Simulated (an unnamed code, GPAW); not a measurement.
# CdClF (model structure) sheet: optical absorption, part 2 of 2

Aim: how much light one layer of CdClF (model structure) absorbs, and at which energies. The cell was made here by substitution or stacking, whether or not such a phase is known. The cell is first relaxed with the unnamed code.

GPAW 26.7.0; DFT, revPBE, plane-wave PAW (GPAW data sets), scalar-relativistic, RPA, optical limit.

So far: The structure; Relaxation.

## (3) Ground state

The self-consistent density comes first; it also tells whether there is a gap, which decides the occupations and the need for a Drude term.

This step: DFT, revPBE, plane-wave PAW (GPAW data sets), scalar-relativistic, ground state (GPAW 26.7.0).

The cell differs from the one that the last finished run ended in (c 28.881 → 18.875 Å).

Contents of gs.py:

```python
from ase import Atoms
from ase.dft.bandgap import bandgap
from gpaw import GPAW, PW, FermiDirac

atoms = Atoms(['Cd', 'Cl', 'F'],
              cell=[[4.211946322900, 0.000000000000, 0.000000000000],
                    [0.000000000000, 3.883231615500, 0.000000000000],
                    [0.000000000000, 0.000000000000, 18.874857450000]],
              scaled_positions=[[0.000000000000, 0.000000000000, 0.510386034800],
                                [0.500000000000, 0.000000000000, 0.436860714400],
                                [0.000000000000, 0.500000000000, 0.563139285600]],
              pbc=[True, True, False])
atoms.calc = GPAW(mode=PW(400), xc='revPBE', kpts={'size': (5, 6, 1), 'gamma': True},
                  occupations=FermiDirac(0.05), maxiter=150, txt='gs.txt')
print('energy (eV)', atoms.get_potential_energy())
print('Fermi level (eV)', atoms.calc.get_fermi_level())
print('valence electrons', atoms.calc.get_number_of_electrons())
print('gap (eV)', bandgap(atoms.calc, output=None)[0])
print('direct gap (eV)', bandgap(atoms.calc, direct=True, output=None)[0])
atoms.calc.write('gs.gpw')
```

Launch:

```bash
$ OMP_NUM_THREADS=1 python gs.py
```

Numbers of over 12 decimals in the logs are rounded to 6 here.

The log of the run:

```text
__  _  _
 | _ |_)|_||  |
 |__||  | ||/\| - 26.7.0

Versions:
  Python: 3.12.14
  ASE:    3.29.0
  Numpy:  2.5.5
  Scipy:  1.18.1
  Libxc:  7.0.0

Input parameters:
  mode=PW(ecut=400.0),
  kpts=MonkhorstPack(size=(5, 6, 1), gamma=True),
  maxiter=150,
  occupations=Occupations(name='fermi-dirac', width=0.05, fixmagmom=False),
  xc=XC(name='revPBE')

Diagonalizing LCAO Hamiltonian
Converting LCAO to pw mode
   .---------.
  /|         |
 * |         |
 | |         |
 | |         |
 | |         |
 | |         |
 | |         |
 | |         |
 | |         |
 | |         |
 |F|         |
 | |         |
 Cd|         |
 | |         |
 | |  Cl     |
 | |         |
 | |         |
 | |         |
 | |         |
 | |         |
 | |         |
 | |         |
 | .---------.
 |/         /
 *---------*

Atoms  # Å, Bohr magnetons
|   | symbol |        x |        y |         z |    initial magnetic moments |
| 0 |     Cd | 0.000000 | 0.000000 |  9.633464 | ( 0.0000,  0.0000,  0.0000) |
| 1 |     Cl | 2.105973 | 0.000000 |  8.245684 | ( 0.0000,  0.0000,  0.0000) |
| 2 |      F | 0.000000 | 1.941616 | 10.629174 | ( 0.0000,  0.0000,  0.0000) |

Unit cell  # Å
| periodic |        x |        y |         z |   lengths |    angles |
|      yes | 4.211946 | 0.000000 |  0.000000 |  4.211946 | 90.000000 |
|      yes | 0.000000 | 3.883232 |  0.000000 |  3.883232 | 90.000000 |
|       no | 0.000000 | 0.000000 | 18.874857 | 18.874857 | 90.000000 |

Number of symmetries: 4
Symmetry operations  # r_c * U_cc + t_c -> r_c
|   | kind |            matrix            |
| 0 |  E   |  1, 0, 0,  0, 1, 0,  0, 0, 1 |
| 1 |  σ   |  1, 0, 0,  0,-1, 0,  0, 0, 1 |
| 2 |  σ   | -1, 0, 0,  0, 1, 0,  0, 0, 1 |
| 3 |  C2  | -1, 0, 0,  0,-1, 0,  0, 0, 1 |

BZ-sampling:
  Number of BZ points: 30
  Number of IBZ points: 12

  Monkhorst-Pack size: [5, 6, 1]
  Monkhorst-Pack shift: [0.0, 0.083333, 0.0]

K-points  # in reciprocal-cell coordinates
|     |                                coordinates |     weight |
|   0 | (  0.00000000,   0.00000000,   0.00000000) | 0.03333333 |
|   1 | (  0.00000000,   0.16666667,   0.00000000) | 0.06666667 |
|   2 | (  0.00000000,   0.33333333,   0.00000000) | 0.06666667 |
|   3 | (  0.00000000,   0.50000000,   0.00000000) | 0.03333333 |
|   4 | (  0.20000000,   0.00000000,   0.00000000) | 0.06666667 |
|   5 | (  0.20000000,   0.16666667,   0.00000000) | 0.13333333 |
|   6 | (  0.20000000,   0.33333333,   0.00000000) | 0.13333333 |
|   7 | (  0.20000000,   0.50000000,   0.00000000) | 0.06666667 |
|   8 | (  0.40000000,   0.00000000,   0.00000000) | 0.06666667 |
|   9 | (  0.40000000,   0.16666667,   0.00000000) | 0.13333333 |
| ... |                                            |            |
|  11 | (  0.40000000,   0.50000000,   0.00000000) | 0.06666667 |

Plane wave coefficients: 5641
Cutoff: 400.0 eV

Spin-components: 1 (collinear spins)
Bands:           17
Projectors:      16
Spin-degeneracy: 2
Datatype:        complex128

Parallelization:
  kpt:    1
  domain: 1
  band:   1

Density:
  Valence electrons: 26.0
  Components: 1
  Grid points: [20 18 90]
  Charge: 0.0  # |e|

Potential:
  Grid points: [20 18 90]

species:
  Cd:
    name:    Cadmium
    id:
    Z:       48.0
    valence: 12
    core:    36
    charge:  0.0  # [|e|]
    compensation charges:
      type: gauss
      rc: 0.38  # [Å]
      lmax: 2
    cutoffs:
      filter: 2.12  # [Å]
      core: 2.62  # [Å]
    projectors
    | kind |    occ | energy [eV] | rcut [Å] |
    |   5s |  2.000 |      -5.557 |    1.191 |
    |   5p |  0.000 |      -1.140 |    1.228 |
    |   4d | 10.000 |     -11.696 |    1.164 |
    |    s |        |      21.654 |    1.191 |
    |    p |        |      26.071 |    1.228 |
    |    d |        |      15.516 |    1.164 |

    Using partial waves for Cd as LCAO basis

  Cl:
    name:    Chlorine
    id:
    Z:       17.0
    valence: 7
    core:    10
    charge:  0.0  # [|e|]
    compensation charges:
      type: gauss
      rc: 0.25  # [Å]
      lmax: 2
    cutoffs:
      filter: 1.40  # [Å]
      core: 1.49  # [Å]
    projectors
    | kind |    occ | energy [eV] | rcut [Å] |
    |   3s |  2.000 |     -20.668 |    0.794 |
    |   3p |  5.000 |      -8.559 |    0.794 |
    |    s |        |       6.544 |    0.794 |
    |    p |        |      18.652 |    0.794 |
    |    d |        |       0.000 |    0.794 |

    Using partial waves for Cl as LCAO basis

  F:
    name:    Fluorine
    id:
    Z:       9.0
    valence: 7
    core:    2
    charge:  0.0  # [|e|]
    compensation charges:
      type: gauss
      rc: 0.20  # [Å]
      lmax: 2
    cutoffs:
      filter: 1.14  # [Å]
      core: 0.74  # [Å]
    projectors
    | kind |    occ | energy [eV] | rcut [Å] |
    |   2s |  2.000 |     -29.933 |    0.635 |
    |   2p |  5.000 |     -11.043 |    0.635 |
    |    s |        |      -2.721 |    0.635 |
    |    p |        |      16.168 |    0.635 |
    |    d |        |       0.000 |    0.635 |

    Using partial waves for F as LCAO basis

Reference energy: -167453.004111  # eV

eigensolver:
  PPCG
  Converge bands: occupied
  niter=2

density mixing:
  MSR1-Mixer
  Pratt-step length: 0.05
  Maximum mixing coefficient: 0.75
  Old densities: 10
  SVD Regularization: 0.005
  Good broyden scale: 1.0
  Trust region scale: 1.0
  Backstep threshold: 4.0
  History deletion threshold: 6.0
  Fourier metric: weight=20.0, sigma=0.015

occupation numbers:
  Fermi-Dirac:
    width: 0.0500  # eV

poisson solver:
  ecut: 3200.0  # eV

xc functional:
  name: revPBE with 2 nearest neighbor stencil

convergence criteria:
- Maximum [total energy] change in last 3 cyles: 0.0005 eV / valence electron
- Maximum integral of absolute [dens]ity change: 0.0001 electrons / valence electron
- Maximum integral of absolute [eigenst]ate change: 4e-08 eV^2 / valence electron
maximum number of iterations: 150

SCF iterations
|iter     |      energy | eigst |  dens |
|iter:   1||   -8.621334 | -0.71 |       |
|iter:   2||   -8.294971 | -1.86 | -1.07 |
|iter:   3||   -7.261306 | -0.74 | -1.11 |
|iter:   4||   -7.237888 | -2.41 | -1.53 |
|iter:   5||   -7.234310 | -2.91 | -1.86 |
|iter:   6||   -7.233259c| -3.50 | -2.40 |
|iter:   7||   -7.233442c| -4.61 | -2.88 |
|iter:   8||   -7.233450c| -5.68 | -3.42 |
|iter:   9||   -7.233452c| -6.97 | -3.92 |
|iter:  10||   -7.233452c| -8.00c| -4.49c|

Converged in 10 steps
Energy contributions relative to reference atoms: (reference = -167453.004111)

Energy contributions:
  Kinetic:          19.993450
  Coulomb:         -17.232062
  Zero:              0.316357
  External:          0.000000
  Xc:              -10.311197
  Entropy:          -0.000000
  Spinorbit:         0.000000
  ----------------------------
  Free energy:      -7.233452
  Extrapolated:     -7.233452

dipole moment: (-26.337268, -27.128831, 0.025307)  # |e|*Ang

Fermi level: -4.377
Eigenvalues  # (at kpt = [0.000, 0.000, 0.000])
| band index |      eig [eV] | occ [0-2] |
|          0 |       -26.612 |     2.000 |
|        ... |               |           |
|          5 |       -11.830 |     2.000 |
|          6 |       -11.626 |     2.000 |
|          7 |        -7.860 |     2.000 |
|          8 |        -7.682 |     2.000 |
|          9 |        -7.568 |     2.000 |
|         10 |        -6.530 |     2.000 |
|         11 |        -6.496 |     2.000 |
|         12 |        -5.905 |     2.000 |
|         13 |        -2.612 |     0.000 |
|         14 |         0.195 |     0.000 |
|         15 |         1.413 |     0.000 |
|         16 |         1.784 |     0.000 |

Gap: 3.230 eV
Transition (v -> c):
  (s=0, k=8, n=12, [0.40, 0.00, 0.00]) -> (s=0, k=0, n=13, [0.00, 0.00, 0.00])
Direct/indirect transitions are different
Direct gap: 3.293 eV
Transition at: (s=0, k=0, n=12, [0.00, 0.00, 0.00])
vacuum-level: 1.791  # V

--- standard output ---
energy (eV) -7.233452
Fermi level (eV) -4.377150
valence electrons 26.0
gap (eV) 3.229942
direct gap (eV) 3.292907
```

Numbers from this step:

| Property | Result |
| --- | --- |
| energy | -7.233 eV |
| Fermi energy | -4.377 eV |
| gap on the k-mesh | 3.230 eV |
| direct gap on the mesh | 3.293 eV |
| electrons | 26 |

There is a gap, 3.23 eV on this mesh (points off the mesh can give less), so no carriers' term is needed.

## (4) Bands for the response

At the fixed density, many empty bands are solved on the mesh of the response, since the spectrum sums over them.

This step: DFT, revPBE, plane-wave PAW (GPAW data sets), scalar-relativistic, bands at fixed density (GPAW 26.7.0).

Contents of nscf.py:

```python
from ase.dft.bandgap import bandgap
from gpaw import GPAW, FermiDirac

calc = GPAW('gs.gpw').fixed_density(kpts={'size': (18, 18, 1), 'gamma': True}, nbands=65, convergence={'bands': 59},
                                    occupations=FermiDirac(0.001), txt='nscf.txt')
print('gap (eV)', bandgap(calc, output=None)[0])
print('direct gap (eV)', bandgap(calc, direct=True, output=None)[0])
print('top band over the Fermi level (eV)', min(calc.get_eigenvalues(kpt=k)[58] for k in range(len(calc.get_ibz_k_points()))) - calc.get_fermi_level())
calc.write('full.gpw', mode='all')
```

Launch:

```bash
$ OMP_NUM_THREADS=1 python nscf.py
```

The log of the run:

```text
Diagonalizing LCAO Hamiltonian
Converting LCAO to pw mode
convergence criteria:
- Maximum integral of absolute [eigenst]ate change: 4e-08 eV^2 / valence electron
maximum number of iterations: 150

SCF iterations
|iter     |      energy | eigst |  dens |
|iter:   1||             | +3.55 |       |
|iter:   2||             | +2.16 |       |
|iter:   3||             | +1.15 |       |
|iter:   4||             | -0.11 |       |
|iter:   5||             | -1.14 |       |
|iter:   6||             | -2.01 |       |
|iter:   7||             | -2.78 |       |
|iter:   8||             | -3.56 |       |
|iter:   9||             | -4.29 |       |
|iter:  10||             | -5.02 |       |
|iter:  11||             | -5.71 |       |
|iter:  12||             | -6.40 |       |
|iter:  13||             | -6.99 |       |
|iter:  14||             | -7.47c|       |
SCF steps: 14
  __  _  _
 | _ |_)|_||  |
 |__||  | ||/\| - 26.7.0

Versions:
  Python: 3.12.14
  ASE:    3.29.0
  Numpy:  2.5.5
  Scipy:  1.18.1
  Libxc:  7.0.0

Input parameters:
  mode=PW(ecut=400.0),
  convergence={'bands': 59},
  gpts=array([20, 18, 90]),
  kpts=MonkhorstPack(size=(18, 18, 1), gamma=True),
  maxiter=150,
  nbands=65,
  occupations=Occupations(name='fermi-dirac', width=0.001, fixmagmom=False),
  parallel={},
  xc=XC(name='revPBE')

--- standard output ---
gap (eV) 3.222872
direct gap (eV) 3.292907
top band over the Fermi level (eV) 19.003354
```

Read-outs, printed or worked out from the files:

```
gap on the k-mesh : 3.223 eV
```

## (5) Dielectric function, RPA

Transitions between filled and empty bands, summed over the zone, give the optical response, so mesh, band count and broadening shape it.

The induced potential is part of this response.

This step: DFT, revPBE, plane-wave PAW (GPAW data sets), scalar-relativistic, RPA, optical limit (GPAW 26.7.0).

Contents of df.py:

```python
from gpaw.response.df import DielectricFunction

df = DielectricFunction('full.gpw', frequencies={'type': 'nonlinear', 'domega0': 0.03, 'omega2': 8},
                        ecut=50,
                        eta=0.1,
                        nbands=59,
                        truncation='2D',
                        txt='df.txt')
for direction in ['x', 'y', 'z']:
    df.get_polarizability(xc='RPA', direction=direction, filename=f'df_{direction}.csv')
```

Launch:

```bash
$ OMP_NUM_THREADS=1 python df.py
```

The log of the run:

```text
Using integrator: PointIntegrator
NonLinearFrequencyDescriptor(from 0.000 to 43.235 eV, 446 points)
Nonperiodic BCs:  [False False  True]
Using integrator: PointIntegrator
NonLinearFrequencyDescriptor(from 0.000 to 43.235 eV, 446 points)
Nonperiodic BCs:  [False False  True]

Calculating chi0 body with:
    Ground state adapter containing:
    Number of spins: 1
    Number of kpoints: 324
    Number of irreducible kpoints: 100
    Number of completely occupied states: 13
    Number of partially occupied states: 13

    Linear response parametrization:
    q_c: [0.0, 0.0, 0.0]
    Number of frequency points: 446
    Planewave cutoff: 50.0
    Number of bands: 59
    Number of planewaves: 249
    Broadening (eta): 0.1

Integrating chi0 body.

Symmetries of q_c:
    Direct symmetries (Uq -> q): 4
    Indirect symmetries (TUq -> q): 4
In total 8 allowed symmetries.

100 groups of equivalent kpoints. 69.135802% reduction.

Integral kind: spectral function

Calculating chi0 optical extensions with:
    Ground state adapter containing:
    Number of spins: 1
    Number of kpoints: 324
    Number of irreducible kpoints: 100
    Number of completely occupied states: 13
    Number of partially occupied states: 13

    Linear response parametrization:
    Number of frequency points: 446
    Planewave cutoff: 50.0
    Number of bands: 59
    Number of planewaves: 249
    Broadening (eta): 0.1
Integrating chi0 head and wings.

Symmetries of q_c:
    Direct symmetries (Uq -> q): 4
    Indirect symmetries (TUq -> q): 4
In total 8 allowed symmetries.

100 groups of equivalent kpoints. 69.135802% reduction.

Integral kind: spectral function wings
```

Numbers from this step:

* static polarisability along x: 0.6596 Å
* strongest absorbance peak: 10.68 eV
* peak absorbance: 5.472 %

The absorbance of the free sheet has structure finer than the step of the table below, so its rows give means over 1 eV, whole bins alone (the curve runs from 0 to 19.0 eV). Peaks (eV: height): E ∥ x 5.8: 3.82, 8.8: 4.79, 10.7: 5.46, 13.4: 3.81; E ∥ y 6.2: 2.90, 10.6: 4.84, 12.2: 4.85, 14.9: 3.68.

Values under the direct gap are tails of Lorentzian lines. Table of absorbance of the free sheet by photon energy; means over each step:

| photon energy (eV) | E ∥ x (%) | E ∥ y (%) |
| --- | --- | --- |
| 1 | 0.00240 | 0.00156 |
| 2 | 0.0120 | 0.00863 |
| 3 | 0.0588 | 0.163 |
| 4 | 1.34 | 0.631 |
| 5 | 2.62 | 0.847 |
| 6 | 2.90 | 2.16 |
| 7 | 2.46 | 1.87 |
| 8 | 2.96 | 1.75 |
| 9 | 4.12 | 2.46 |
| 10 | 3.70 | 3.35 |
| 11 | 4.59 | 4.35 |
| 12 | 3.11 | 4.66 |
| 13 | 3.18 | 3.69 |
| 14 | 3.32 | 2.78 |
| 15 | 2.50 | 3.33 |
| 16 | 2.59 | 3.20 |
| 17 | 2.62 | 2.50 |
| 18 | 2.47 | 2.23 |

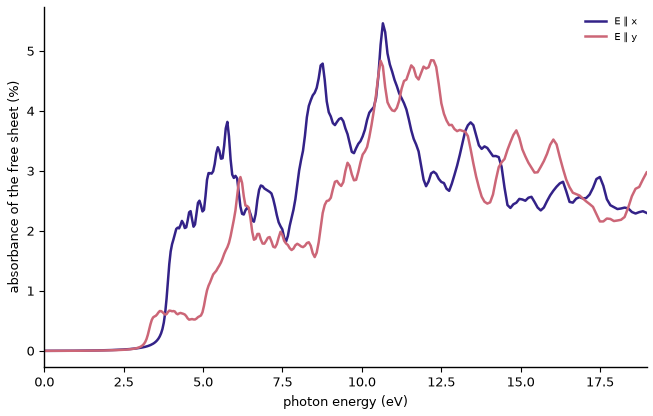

Absorbance of the free sheet, plotted against photon energy.

The Im polarisability per area has structure finer than the step of the table below, so its rows give means over 1 eV, whole bins alone (the curve runs from 0 to 19.0 eV). Peaks (eV: height): E ∥ x 5.8: 1.08, 8.7: 0.902, 10.7: 0.851; E ∥ y 3.6: 0.288, 6.2: 0.759, 10.6: 0.754, 14.9: 0.403; E ∥ z 6.0: 0.0832, 17.1: 0.322.

Values under the direct gap are tails of Lorentzian lines. Table of Im polarisability per area by photon energy; means over each step:

| photon energy (eV) | E ∥ x (Å) | E ∥ y (Å) | E ∥ z (Å) |
| --- | --- | --- | --- |
| 1 | 0.00343 | 0.00223 | 3.0e-4 |
| 2 | 0.00912 | 0.00649 | 7.2e-4 |
| 3 | 0.0296 | 0.0785 | 0.00169 |
| 4 | 0.515 | 0.251 | 0.0189 |
| 5 | 0.842 | 0.264 | 0.0459 |
| 6 | 0.791 | 0.574 | 0.0767 |
| 7 | 0.566 | 0.428 | 0.0482 |
| 8 | 0.595 | 0.351 | 0.0369 |
| 9 | 0.753 | 0.438 | 0.0711 |
| 10 | 0.602 | 0.544 | 0.0996 |
| 11 | 0.690 | 0.650 | 0.120 |
| 12 | 0.421 | 0.641 | 0.156 |
| 13 | 0.397 | 0.464 | 0.177 |
| 14 | 0.386 | 0.321 | 0.228 |
| 15 | 0.268 | 0.361 | 0.285 |
| 16 | 0.261 | 0.324 | 0.278 |
| 17 | 0.248 | 0.238 | 0.315 |
| 18 | 0.221 | 0.199 | 0.279 |

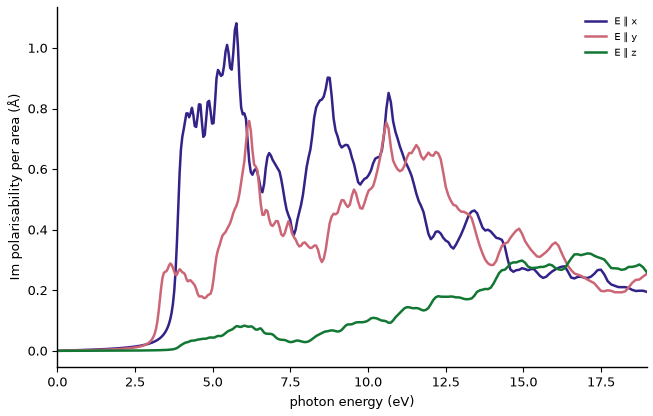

Im polarisability per area, plotted against photon energy.

Table of Re polarisability per area by photon energy:

| photon energy (eV) | E ∥ x (Å) | E ∥ y (Å) | E ∥ z (Å) |
| --- | --- | --- | --- |
| 0 | 0.660 | 0.497 | 0.203 |
| 2 | 0.733 | 0.545 | 0.209 |
| 4 | 1.28 | 0.560 | 0.249 |
| 6 | 0.187 | 0.637 | 0.221 |
| 8 | 0.499 | 0.308 | 0.237 |
| 10 | 0.111 | 0.361 | 0.262 |
| 12 | -0.186 | -0.00503 | 0.285 |
| 14 | -0.180 | -0.0736 | 0.282 |
| 16 | -0.107 | -0.112 | 0.159 |
| 18 | -0.135 | -0.0744 | 0.0758 |

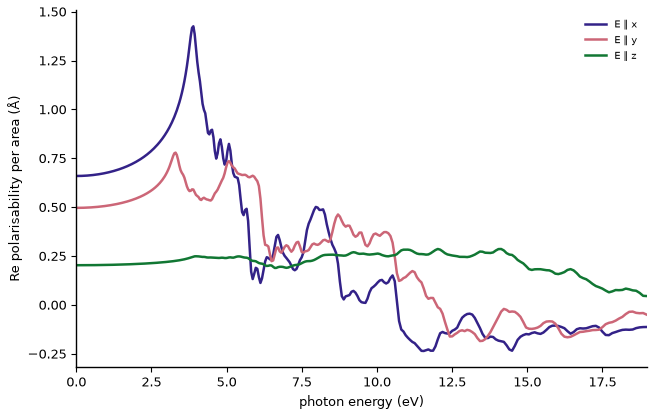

Re polarisability per area against photon energy.

## (6) Summary of results

| Quantity | Value |
| --- | --- |
| static polarisability along x | 0.660 Å |
| strongest absorbance peak | 10.7 eV |
| peak absorbance | 5.47 % |

In words: At this level (revPBE, RPA) the CdClF sheet has a static in-plane polarisability of 0.66 Å and absorbs 0.0 % of green light at normal incidence (E ∥ x). In the base run the highest peak of the absorbance is 5.5 % of normally incident light, at 10.68 eV (E ∥ x, up to 19 eV). On the mesh the gap is 3.22 eV and the least direct gap 3.29 eV, so on this mesh the band edges lie at different points. Excitons and phonon-assisted transitions are missing; revPBE gaps are as a rule too small, which pulls the onset down and the polarisability up. The sum runs over mesh points, so small or evenly spaced maxima can still be ripples of the mesh. The curves end at 19 eV, about where the summed bands run out. GPAW gives the polarisability directly, with the Coulomb interaction cut off across the sheet. In this version of GPAW the matrix elements of the optical limit are incomplete, which can lower ε − 1 by up to a tenth where first-row anions or d states rule, and shift it by more in d metals.

[Machine, clock and banner lines and Python warnings are left out of the logs.]

[Logs are printed without paths, hosts, clocks, repeated set-up lines and the standing remarks that a program may print on its own settings, such as how far it seeks lower states.]

[Hosts, paths, dates, database ids (printed as entryN), source tags and the programs' standing remarks are cut or masked in the printed files.]
